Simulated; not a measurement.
# BeTe: Seebeck coefficient, conductivity and power factor with electrons

BeTe, cubic, space group F4̄3m (No. 216), a = 5.664 Å, at 600 K. The bands were computed in the unnamed code with PBE on 20 × 20 × 20 k-points. The Boltzmann equation is solved for rigid bands with a constant relaxation time τ. The cell was relaxed with the same functional.

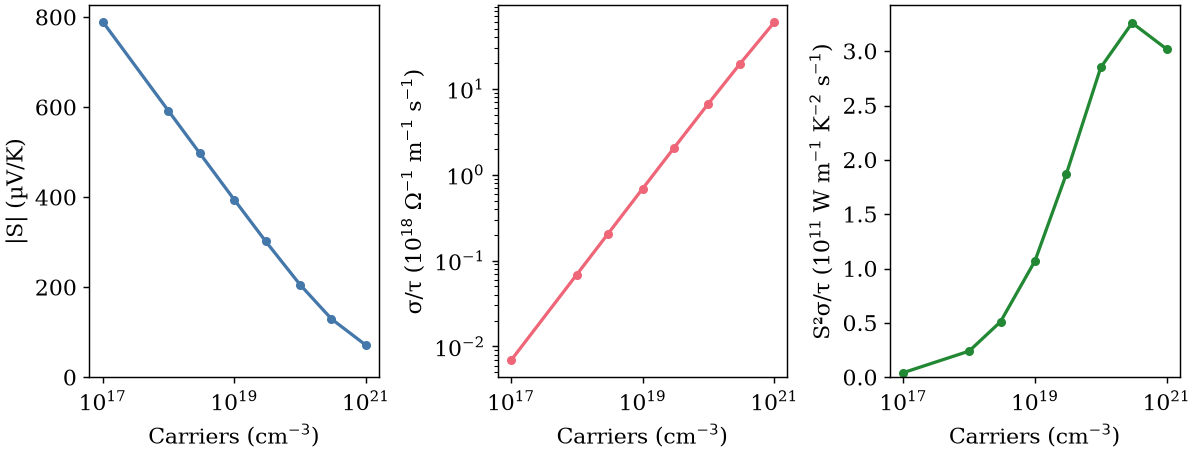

More electrons conduct better but lower |S|; S²σ weighs the two. Of the dopings shown, 3 × 10²⁰ cm⁻³ gives the largest S²σ/τ, 3.26 × 10¹¹ W m⁻¹ K⁻² s⁻¹, with |S| = 130 µV/K. To turn this into a power factor one needs τ, which these bands don't give: with τ = 10 fs it would be 33 µW cm⁻¹ K⁻². Whether the crystal can be doped that far is another question. The runs have no spin–orbit coupling.

Wall times in the study that this comes from, which may hold more runs than are used here (unnamed code, BeTe, 2 atoms, cutoff 420 eV), all on 2 threads of Arm Neoverse V2, shared host:

| run | level | k-mesh | dense mesh | runs | wall time |
| --- | --- | --- | --- | --- | --- |
| SCF | PBE | 6×6×6 | – | 1 | 1.2 s |
| cell relaxation | PBE | 8×8×8 | – | 2 | 2.2 to 5.3 s each |
| SCF | PBE | 8×8×8 | – | 1 | 1.1 s |
| SCF | PBE, spin-orbit | 8×8×8 | – | 1 | 5 s |
| SCF, dense-mesh levels and bands, from a saved state | PBE | 8×8×8 | 20×20×20 | 1 | 7.6 s |
| SCF and states at listed k-points, from a saved state | PBE | 8×8×8 | – | 1 | 3.6 s |
